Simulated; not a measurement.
**Formation energy and levels of the substitutional impurity Fe_Al in Al2O3 (R-3c)**

Charge states of Fe_Al in Al2O3 (R-3c), set against the band edges. Model: a cell of 80 host atoms with 1 Al taken out and 1 Fe put in.

Calculated with an electronic-structure code; place-levels on PBEsol runs: charge-transition levels and formation energies with image-charge correction and potential alignment at the atomic sites; PAW set soft_1.

Experimental background.

For Al2O3, alpha (corundum) (high-purity reference sample), “Multi-petahertz electron interference in Cr:Al2O3 solid-state material” (2018, pmc:5906618) quotes earlier work: band gap (optical band gap of host from absorption) 8.7 eV [literature value quoted for a high-purity sample; optical absorption edge, temperature …].

### 1. Starting point

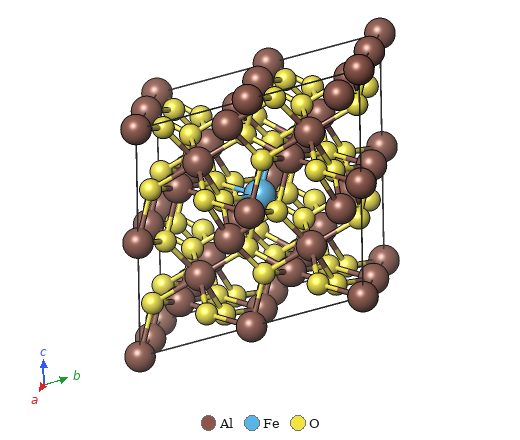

Start, viewed slightly off an axis; aluminium brown, iron blue, oxygen yellow. Bonds to atoms that aren't drawn are left out. Some periodic images of atoms are drawn too.

The cell holds 80 atoms: 31 Al, 1 Fe and 48 O. Its edges and angles: a = 10.278 Å, b = 10.278 Å, c = 10.278 Å, α = 55.3°, β = 55.3°, γ = 55.3°. It derives from Al2O3 (space group R-3c). Nearest the centre at fractional (0.426, 0.426, 0.426): Fe2 at 0.00 Å, O49 at 1.86 Å, O20 at 1.86 Å, O26 at 1.86 Å, O47 at 1.97 Å, O25 at 1.97 Å, O18 at 1.97 Å, Al1 at 2.66 Å.

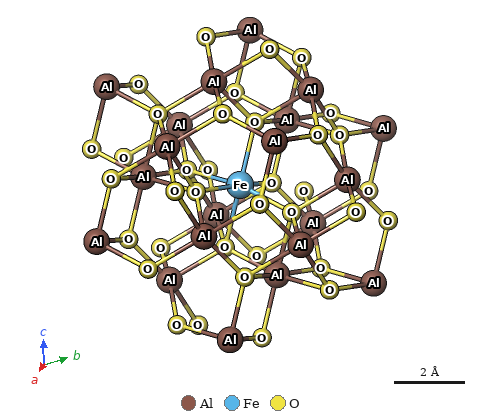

The atoms within 5 Å of the centre.

Known beforehand: the electronic dielectric constant, (3.29, 3.29, 3.26), and the static one, (9.66, 9.66, 11.75), from a response run on this crystal (DFPT, PBEsol) at that run's own cell.

The cell's shortest repeat is 9.5 Å.

### 2. The runs of each charge state

A transition level is the Fermi level at which two charge states cost the same, so each charge needs its own total energy, at its own relaxed structure.

Each atom starts 0.05 Å or so off its site in a random direction: a symmetric start keeps its symmetry, and would miss off-centre moves and Jahn–Teller distortions. Forces are taken at one point at (¼, ¼, ¼). The cell holds 1 electron more than the neutral one, with a uniform background that keeps it neutral on the whole.

The sampling was tested on the host first: at the k-points planned (1x1x1 shifted 0.25 0.25 0.25) its energy lies 0.004 eV an atom from the dense-mesh value, under the bound of 0.02 eV set for this test; that bounds the host's error, not the defect's.

One of the inputs; charge, spin and start change from state to state.

qm1.relax/input.yaml reads:

```yaml
crystal:
  lattice:
    - [4.77330533, 2.75586912, 8.67524507]
    - [-4.77330533, 2.75586912, 8.67524507]
    - [0.0, -5.51173823, 8.67524507]
  atoms:
    - { symbol: Al, position: [0.3239766, 0.3239766, 0.3239766] }
    - { symbol: Fe, position: [0.4260234, 0.4260234, 0.4260234] }
[... 8 atom lines left out ...]
    - { symbol: Al, position: [0.3239766, 0.3239766, 0.8239766] }
[... 4 atom lines left out ...]
    - { symbol: O, position: [0.47208415, 0.125, 0.77791585] }
[... 1 atom line left out ...]
    - { symbol: O, position: [0.375, 0.22208415, 0.52791585] }
[... 1 atom line left out ...]
    - { symbol: O, position: [0.27791585, 0.47208415, 0.625] }
    - { symbol: Al, position: [0.3239766, 0.8239766, 0.3239766] }
[... 3 atom lines left out ...]
    - { symbol: O, position: [0.22208415, 0.52791585, 0.375] }
    - { symbol: O, position: [0.47208415, 0.625, 0.27791585] }
[... 2 atom lines left out ...]
    - { symbol: O, position: [0.125, 0.77791585, 0.47208415] }
[... 3 atom lines left out ...]
    - { symbol: Al, position: [0.0739766, 0.5739766, 0.5739766] }
[... 4 atom lines left out ...]
    - { symbol: O, position: [0.375, 0.72208415, 0.52791585] }
[... 2 atom lines left out ...]
    - { symbol: Al, position: [0.8239766, 0.3239766, 0.3239766] }
[... 5 atom lines left out ...]
    - { symbol: O, position: [0.52791585, 0.375, 0.22208415] }
[... 1 atom line left out ...]
    - { symbol: O, position: [0.625, 0.27791585, 0.47208415] }
    - { symbol: O, position: [0.77791585, 0.47208415, 0.125] }
[... 2 atom lines left out ...]
    - { symbol: Al, position: [0.5739766, 0.0739766, 0.5739766] }
[... 3 atom lines left out ...]
    - { symbol: O, position: [0.52791585, 0.375, 0.72208415] }
[... 5 atom lines left out ...]
    - { symbol: Al, position: [0.5739766, 0.5739766, 0.0739766] }
[... 1 atom line left out ...]
    - { symbol: O, position: [0.72208415, 0.52791585, 0.375] }
[... 14 atom lines left out ...]
    - { symbol: O, position: [0.77791585, 0.97208415, 0.625] }
  host:
    repeats: [2, 2, 2]
    atoms:
      - { symbol: Al, position: [0.6479532, 0.6479532, 0.6479532] }
      - { symbol: Al, position: [0.8520468, 0.8520468, 0.8520468] }
      # ... 8 more atoms of the perfect host
total_charge: -1
basis:
  ecutwfc: 420
  xc_grid: 2
hamiltonian:
  xc: pbesol
  pseudopotentials: { kind: paw, paw: { folder: soft_1 }, xc_functional: pbe }
kpoints:
  mp_grid: { grid: [1, 1, 1], shift: [0.25, 0.25, 0.25] }
scf:
  occupations: { method: fixed }
  max_iter: 80
output:
  forces: true
  charged_corrections:
    epsilon: [3.29, 3.29, 3.26]
    static_epsilon: [9.66, 9.66, 11.75]
    defect_position: [0.426023, 0.426023, 0.426023]
relax:
  f_tol: 0.02
  max_steps: 80
  random_displacement: { amplitude: 0.05, seed: 7246 }
checkpoint:
  write: "../qm1.relax.run"
  compress: false
  write_wavefunctions: true
  write_every: 100000
```

The run is started by

```bash
> dft run input.yaml --threads 4 --pin off --max-ram 15073MiB --backend cpu --events-out ev --progress --plain --runs-dir out
```

The relaxed structure is kept and the sampling changed to a 2×2×2 shifted mesh.

The run of this state that the levels use, under PBEsol:

qm1.point/input.yaml reads:

```yaml
crystal:
  checkpoint: "../qm1.relax.run"
  host: checkpoint
total_charge: -1
basis:
  ecutwfc: 420
  xc_grid: 2
hamiltonian:
  xc: pbesol
  pseudopotentials: { kind: paw, paw: { folder: soft_1 }, xc_functional: pbe }
kpoints:
  mp_grid: { grid: [2, 2, 2], shift: [0.5, 0.5, 0.5] }
scf:
  occupations: { method: fermi_dirac, width: 0.01 }
  max_iter: 80
output:
  forces: true
  eigenvalues: true
  charged_corrections:
    epsilon: [3.29, 3.29, 3.26]
    static_epsilon: [9.66, 9.66, 11.75]
    defect_position: [0.426023, 0.426023, 0.426023]
  eigenstates: { localisation: true }
  populations: true
  band_densities: [{ bands: [v1, v1] }, { bands: [c1, c1] }]
  write_density: true
  write_potential: true
  volumetric_format: npy
checkpoint:
  read: "../qm1.relax.run"
  write: "../qm1.point.run"
  compress: false
  write_wavefunctions: false
  write_every: 100000
```

Relaxations under PBEsol at one point at (¼, ¼, ¼); times on 4 threads of Arm Neoverse V1, shared host:

```
charge  moment (μB)  occupations        outcome  steps  largest displacement against the far atoms (Å)     time
    −1            0        fixed      converged      5                                            0.09     51 s
    −1            4        fixed      converged      6                                            0.17  2.1 min
    −1            2        fixed      converged      7                                            0.15  2.9 min
     0            1        fixed      converged      5                                            0.06    2 min
     0            5        fixed      converged      5                                            0.09     93 s
     0            3        fixed      converged      9                                            0.12  3.8 min
    +1            0        fixed  not converged      -                                               -     41 s
    +1            0  fermi-dirac      converged      5                                            0.08     93 s
    +1            4        fixed      converged     12                                            0.11  3.9 min
    +1            2        fixed      converged      7                                            0.08  2.7 min
```

Single points under PBEsol at a 2×2×2 shifted mesh; times on 4 threads of Arm Neoverse V1, shared host:

```
charge  moment (μB)  occupations    outcome     time
    −1            0  fermi-dirac  converged     33 s
    −1            4  fermi-dirac  converged  2.4 min
    −1            2  fermi-dirac  converged  3.3 min
     0            1  fermi-dirac  converged  2.4 min
     0            5  fermi-dirac  converged  2.4 min
     0            3  fermi-dirac  converged  2.4 min
    +1            0  fermi-dirac  converged  1.8 min
    +1            4  fermi-dirac  converged  2.3 min
    +1            2  fermi-dirac  converged  3.2 min
```

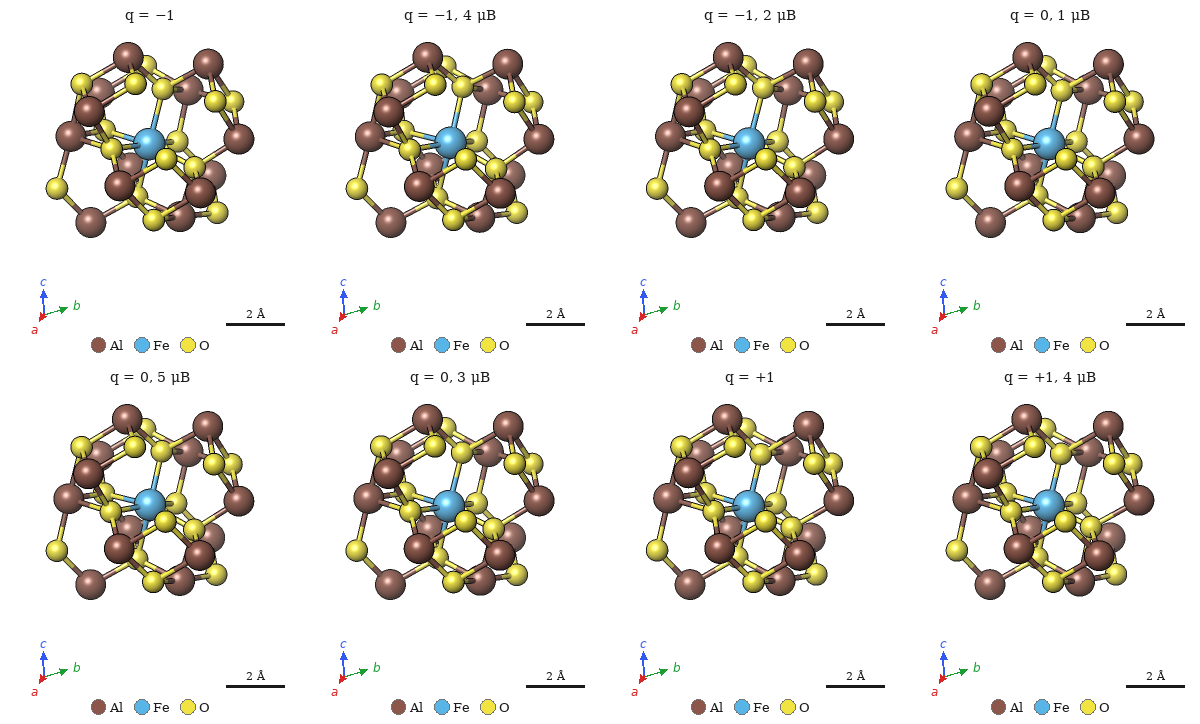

The structures near the centre after relaxation with PBEsol, by charge.

Distances (Å) from Fe2 to the nearest atoms after relaxation with PBEsol:

```
charge  moment (μB)      1.      2.      3.      4.      5.      6.
    −1            0  O 1.98  O 1.98  O 1.98  O 1.98  O 1.98  O 1.98
    −1            4  O 1.96  O 1.96  O 1.98  O 2.15  O 2.16  O 2.16
    −1            2  O 1.96  O 1.98  O 1.99  O 2.00  O 2.07  O 2.10
     0            1  O 1.91  O 1.91  O 1.91  O 1.95  O 1.95  O 1.95
     0            5  O 1.91  O 1.91  O 1.91  O 2.10  O 2.10  O 2.10
     0            3  O 1.90  O 1.92  O 1.95  O 1.96  O 1.98  O 2.10
    +1            0  O 1.86  O 1.86  O 1.86  O 1.92  O 1.92  O 1.92
    +1            4  O 1.81  O 1.85  O 1.92  O 1.92  O 1.99  O 2.07
    +1            2  O 1.85  O 1.86  O 1.88  O 1.91  O 1.92  O 1.93
```

### 3. Levels against the band edges, PBEsol

A charged cell interacts with its images and the background, and its potential has another zero than the host's. place-levels removes the first by a point-charge model, screened by the static dielectric constant since the ions have relaxed around the charge, and the second by comparing potentials at atoms far from the defect.

The host is a run of the defect-free crystal in the same cutoffs, grids and k-points, so that basis and sampling errors cancel in part in the differences. The host is run in a cell of 10 atoms on a matching mesh. Its band edges are searched through the zone by a band path, so the gap is smaller than, or equal to, that on the mesh. Chemical potentials are energies per atom of Al (fcc) and Fe (bcc), run with the same functional and cutoff.

levels.point.yaml reads:

```yaml
host:
  run: host.point.run
states: [qm1.point.run, qm1_M4.point.run, qm1_M2.point.run, q0_M1.point.run, q0_M5.point.run, q0_M3.point.run, qp1.point.run, qp1_M4.point.run, qp1_M2.point.run]
geometry_from:
  qm1.point.run: qm1.relax.run
  qm1_M4.point.run: qm1_M4.relax.run
  qm1_M2.point.run: qm1_M2.relax.run
  q0_M1.point.run: q0_M1.relax.run
  q0_M5.point.run: q0_M5.relax.run
  q0_M3.point.run: q0_M3.relax.run
  qp1.point.run: qp1.relax_smeared.run
  qp1_M4.point.run: qp1_M4.relax.run
  qp1_M2.point.run: qp1_M2.relax.run
  host.point.run: host.relax.run
chemical_potentials:
  Al:
    energy: -524.554572
    dataset: <sha256 of the dataset>
  Fe:
    energy: -4448.849309
    dataset: "<sha256 of the dataset>"
epsilon: [3.29, 3.29, 3.26]
static_epsilon: [9.66, 9.66, 11.75]
vertical:
  - { from: qm1.point.run, to: qm1.point_neutral.run }
  - { from: qm1_M4.point.run, to: qm1_M4.point_neutral.run }
  - { from: qm1_M2.point.run, to: qm1_M2.point_neutral.run }
  - { from: qp1.point.run, to: qp1.point_neutral.run }
  - { from: qp1_M4.point.run, to: qp1_M4.point_neutral.run }
  - { from: qp1_M2.point.run, to: qp1_M2.point_neutral.run }
```

The run is started by

```bash
> dft place-levels levels.point.yaml -- --threads 4 --pin off --max-ram 15073MiB
```

Numbers of over 12 decimals in the logs are rounded to 6 here.

Log:

```text
[... repeated set-up lines and file paths are left out, and long positions are rounded to six places ...]
(+1/0) 1.628 eV above the valence edge, 4.411 eV under the conduction edge
(0/-1) 3.451 eV above the valence edge, 2.587 eV under the conduction edge
formation energy of charge +1: +3.594 eV with the Fermi level at the valence edge
formation energy of charge 0: +5.221 eV with the Fermi level at the valence edge
formation energy of charge -1: +8.673 eV with the Fermi level at the valence edge
vertical -1 to 0: no energy, since no alignment is typed
  the change from vertical[0].from (qm1.point.run) to vertical[0].to (qm1.point_neutral.run): by its potential at epsilon [3.29, 3.29, 3.26] it stands at 0.423 0.423 0.423, with an rms radius of about 1.7 Å (1.0 1.0 1.0 Å across the planes of the cell's [...]
vertical -1 to 0: no energy, since no alignment is typed
  the change from vertical[1].from (qm1_M4.point.run) to vertical[1].to (qm1_M4.point_neutral.run): by its potential at epsilon [3.29, 3.29, 3.26] it stands at 0.421 0.424 0.427, with an rms radius of about 2.3 Å (1.3 1.3 1.4 Å across the planes of the cell's [...]
vertical -1 to 0: no energy, since no alignment is typed
  the change from vertical[2].from (qm1_M2.point.run) to vertical[2].to (qm1_M2.point_neutral.run): by its potential at epsilon [3.29, 3.29, 3.26] it stands at 0.425 0.427 0.421, with an rms radius of about 1.9 Å (1.2 1.1 1.1 Å across the planes of the cell's [...]
vertical +1 to 0: no energy, since no alignment is typed
  the change from vertical[3].from (qp1.point.run) to vertical[3].to (qp1.point_neutral.run): by its potential at epsilon [3.29, 3.29, 3.26] it stands at 0.427 0.427 0.427, with an rms radius of about 2.2 Å (1.2 1.2 1.2 Å across the planes of the cell's [...]
vertical +1 to 0: no energy, since no alignment is typed
  the change from vertical[4].from (qp1_M4.point.run) to vertical[4].to (qp1_M4.point_neutral.run): by its potential at epsilon [3.29, 3.29, 3.26] it stands at 0.431 0.430 0.430, with an rms radius of about 1.8 Å (0.7 1.1 1.1 Å across the planes of the cell's [...]
vertical +1 to 0: no energy, since no alignment is typed
  the change from vertical[5].from (qp1_M2.point.run) to vertical[5].to (qp1_M2.point_neutral.run): by its potential at epsilon [3.29, 3.29, 3.26] it stands at 0.430 0.425 0.418, with an rms radius of about 2.0 Å (1.2 1.1 1.1 Å across the planes of the cell's [...]
  edges by pbesol, gap 6.038 eV; the host is sampled to repeats of 19.09 Å
  the defect's cells are sampled to repeats of 19.09 Å, like sampling
  charge +1: -47759.3695 eV with its correction of +0.344 eV, at epsilon [9.66, 9.66, 11.75], aligned at sites: +0.1148 eV, mean over 29 atomic sites at or beyond 4.77 Å from the defect at [0.4260, 0.4260, 0.4260], with +0.000000 for the charge's moments and [...]
  charge 0: +0.000 eV for its dipole among its images, +0.003 omitted
  charge -1: -47739.2799 eV with its correction of +0.100 eV, at epsilon [9.66, 9.66, 11.75], aligned at sites: +0.1288 eV, mean over 29 atomic sites at or beyond 4.77 Å from the defect at [0.4260, 0.4260, 0.4260], with +0.000000 for the charge's moments and [...]
  charge +1: states[7] (qp1_M4.point.run) stands 0.465 eV higher, with a moment of 4.00 μB against 2.00
  charge +1: states[6] (qp1.point.run) stands 0.768 eV higher, with a moment of 0.00 μB against 2.00
  states[6] (qp1.point.run): levels filled in part (TS 0.033 eV): its energy is of no whole electron's
  charge 0: states[4] (q0_M5.point.run) stands 0.035 eV higher, with a moment of 5.00 μB against 1.00
  charge 0: states[5] (q0_M3.point.run) stands 0.378 eV higher, with a moment of 3.00 μB against 1.00
  charge -1: states[0] (qm1.point.run) stands 0.030 eV higher, with a moment of 0.00 μB against 4.00
  charge -1: states[2] (qm1_M2.point.run) stands 0.483 eV higher, with a moment of 2.00 μB against 4.00
  of states[1] (qm1_M4.point.run): it parts from the run at its places by a charge that spreads by about 1.4 Å along one vector (1.4 Å or more is wide), by its potential at epsilon [3.29, 3.29, 3.26], taken for that of held ions (one typed too small widens [...]
  of vertical[1].from (qm1_M4.point.run): it parts from the run at its places by a charge that spreads by about 1.4 Å along one vector (1.4 Å or more is wide), by its potential at epsilon [3.29, 3.29, 3.26], taken for that of held ions (one typed too small [...]
  vertical[3].from (qp1.point.run): levels filled in part (TS 0.033 eV): its energy is of no whole electron's
```

Wall time 1 s (4 threads of Arm Neoverse V1, shared host).

Levels between the charges placed, in eV above the valence top:

```
        gap (eV)  (+1/0)  (0/−1)
PBEsol      6.04    1.63    3.45
```

Corrections by state:

```
charge  moment (μB)  image terms and alignment (eV)  band filling (eV)                                ε used  over the lowest of its charge, as the program ranks them, band filling apart (eV)
    +1          2.0                           0.344                  -  principal values (9.66, 9.66, 11.75)                                                                              0.000
     0          1.0                           0.000                  -                                     -                                                                              0.000
    −1          4.0                           0.100                  -  principal values (9.66, 9.66, 11.75)                                                                              0.000
    +1          4.0                           0.353                  -  principal values (9.66, 9.66, 11.75)                                                                              0.465
    +1          0.0                           0.332                  -  principal values (9.66, 9.66, 11.75)                                                                              0.768
     0          5.0                           0.000                  -                                     -                                                                              0.035
     0          3.0                           0.000                  -                                     -                                                                              0.378
    −1          0.0                           0.124                  -  principal values (9.66, 9.66, 11.75)                                                                              0.030
    −1          2.0                           0.113                  -  principal values (9.66, 9.66, 11.75)                                                                              0.483
```

The charged structures listed were also run neutral, and place-levels reads from each pair, by the potential or the spins, how wide the charge is by which they differ; that can be the carrier of either run.

```
charge  rms radius (Å)  spread where it is widest against the cell (Å)  wide from (Å)  reading
    +1             2.0                                            1.18           1.36   narrow
    −1             2.3                                            1.38           1.36     wide
```

The neutral runs of these pairs need not share the spin of the lowest neutral state, and very wide values only mean spread over the cell.

From the program's caveats on the states, each cut to its opening words:

- charge −1 (4 μB): it parts from the run at its places by a charge that spreads by about 1.4 Å along one vector (1.4 Å or more is wide), by its potential at epsilon [3.29, 3.29, [...]

Chemical potentials of the elements' reference phases, run alike. Formation energies (elemental references), with the Fermi level at the valence top and at the conduction bottom (gap 6.04 eV):

```
charge  at valence top (eV)  at conduction bottom (eV)  correction included (eV)
    +1                 3.59                       9.63                      0.34
     0                 5.22                       5.22                      0.00
    −1                 8.67                       2.63                      0.10
```

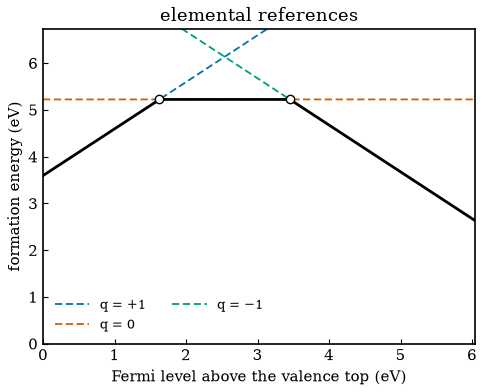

Formation energy against Fermi level; the thick line follows the lowest charge state and circles mark the transition levels.

### 4. Outcome

| Item | Value |
| --- | --- |
| gap of the host | 6.04 eV (PBEsol) |
| level (plus 1/0) | 1.63 eV above the valence top |
| level (0/minus 1) | 3.45 eV above the valence top |
| lowest of the charges placed, just above the valence top (0.02 eV) | +1 |
| lowest of the charges placed, just below the conduction bottom (0.02 eV) | −1 |
| lowest formation energy at mid-gap of the charges run, elemental references | 5.22 eV |

In words: Of the charges placed (−1, 0 and +1), the lowest changes at 1.63 eV (+1/0) and 3.45 eV (0/−1) above the valence top, in a gap of 6.04 eV. Charges above +1 and below −1 were not placed, so these runs say nothing of levels that involve them. States placed: +1 at 2 μB, 4 μB and 0 μB; 0 at 1 μB, 5 μB and 3 μB; −1 at 4 μB, 0 μB and 2 μB. Other spin states or structures, where not listed, weren't placed. Fe is taken at its element; compounds, which aren't counted here, bound the chemical potentials and would shift these formation energies. Limits: PBEsol makes the gap too small and tends to spread out bound carriers; where a gas molecule sets a chemical potential or the host's formation energy, its binding is uncorrected.

Calculation against experiment:

| quantity | measured | PBEsol |
| --- | --- | --- |
| band gap (least gap of the host; the measured gap is an optical one, which needn't be the least gap) (eV) | 8.7 | 6.04 (-2.66 eV) |

Measured values from pmc:5906618 (2018).

**Verdict.** The band gap is off by -2.66 eV: a clear miss. Local and semilocal functionals usually give gaps below the measured ones. An optical gap can lie under the band gap by the exciton's binding. Zero-point and thermal motion shift the measured gap.

[Logs are printed without paths, hosts, clocks, repeated set-up lines and the standing remarks that a program may print on its own settings, such as how far it seeks lower states.]

[Hosts, paths, dates, database ids (printed as entryN), source tags and the programs' standing remarks are cut or masked in the printed files.]

[Where a table of states has a column of steps, it counts the stored structures, which are thinned; the runs took as many ionic steps or more.]

[A defect's name tells the site on which it was built; relaxed atoms can leave that site.]

[For some hosts the program warned that the k-mesh of the response run may be too coarse for force constants and the static dielectric constant; such warnings are not shown here.]
